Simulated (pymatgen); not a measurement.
# Ca₂InN: X-ray and neutron lines compared

Ca₂InN, orthorhombic, space group Cmcm (No. 63), with a = 3.532 Å, b = 20.204 Å and c = 4.969 Å. Both patterns were computed from this one structure by kinematic theory, for Cu Kα radiation (1.5418 Å) and neutrons of 1.225 Å (nuclear scattering alone). The axis Q = 4π sin θ/λ doesn’t depend on the wavelength, so lines of the same planes stand at the same place.

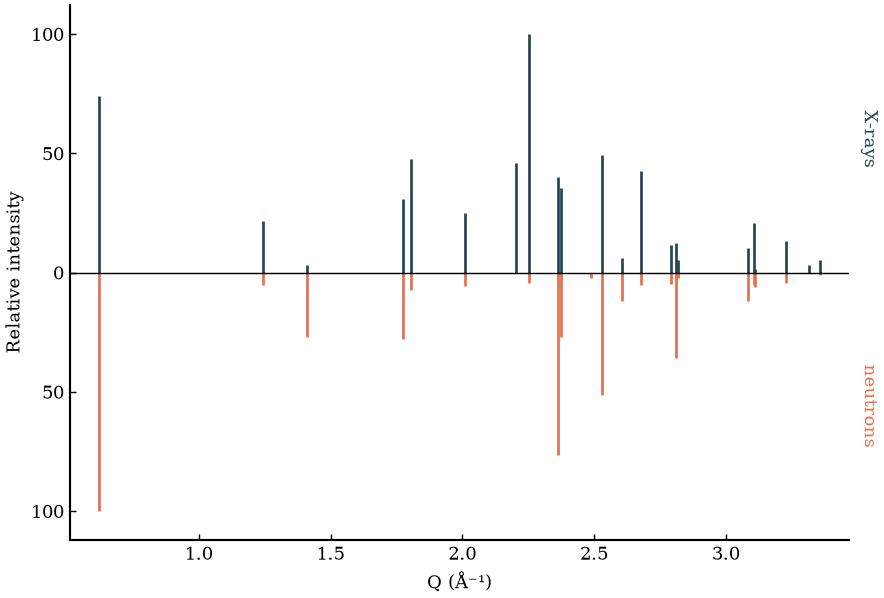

In the range that both cover, (061) (d = 2.788 Å) is the strongest line with X-rays and (020) (d = 10.102 Å) with neutrons. (150) goes from 40 % with X-rays to 77 % with neutrons. (061) goes from 100 % with X-rays to 4 % with neutrons. X-rays scatter from electrons, so In with 49 of them outweighs N with 7, and the atoms' scattering falls off towards high Q. Neutrons scatter from nuclei, without such a fall-off, and with scattering lengths that have nothing to do with the number of electrons: 4.1 fm for In, 4.7 fm for Ca and 9.4 fm for N. Both patterns are scaled to their strongest line in the range shown; lines under about 0.5 % are missing.

Wall times of the underlying runs (pymatgen, Ca2InN), all on 1 thread of Arm Neoverse V2, shared host:

| run | wall time |
| --- | --- |
| X-ray powder pattern | 1.2 s |
| neutron powder pattern | 1.5 s |
